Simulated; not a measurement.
# Band structure of PbO

Litharge (PbO) in the tetragonal space group P4/nmm; a = 3.990 Å and c = 5.010 Å. The plot shows bands taken from a PBEsol calculation by the program (a plane-wave cutoff of 420 eV and 8 × 8 × 6 k-points). Dots are the computed points. Zero is the top of the valence band.

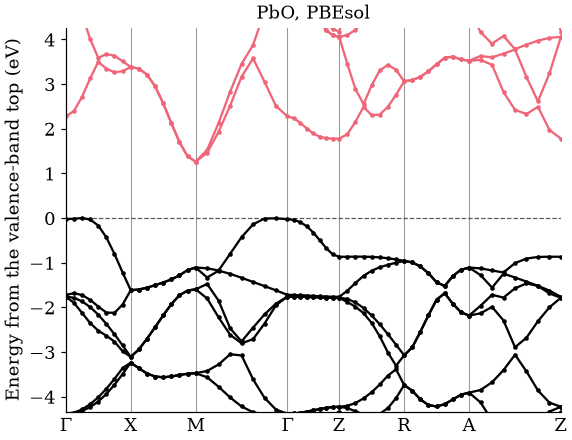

On the lines shown, the highest filled state is between Γ and X (about 25 % of the way from Γ), the lowest empty one at M. That makes an indirect gap of 1.26 eV. Vertical transitions start at 2.19 eV, between Γ and Z (about 38 % of the way from Γ). Another maximum, between Γ and M (about 13 % of the way from Γ), lies only 6 meV lower. Gaps from PBEsol tend to fall short of measured ones, often by a third or more. No spin–orbit coupling is included, which for Pb changes the bands noticeably.

| point | highest filled (eV) | lowest empty (eV) | difference (eV) |
| --- | --- | --- | --- |
| Γ | −0.03 | 2.28 | 2.30 |
| X | −1.61 | 3.38 | 5.00 |
| M | −1.11 | 1.26 | 2.37 |
| Z | −0.87 | 1.78 | 2.65 |
| R | −0.96 | 3.06 | 4.02 |
| A | −1.11 | 3.52 | 4.63 |

Wall times of the underlying runs (PBEsol, PbO, 4 atoms, k-mesh 8×8×6, cutoff 420 eV), all on 4 threads of Arm Neoverse V2, shared host:

| run | dense mesh | wall time |
| --- | --- | --- |
| SCF | – | 2.1 s |
| SCF, dense-mesh levels and bands, from a saved state | 12×12×10 | 5.2 s |
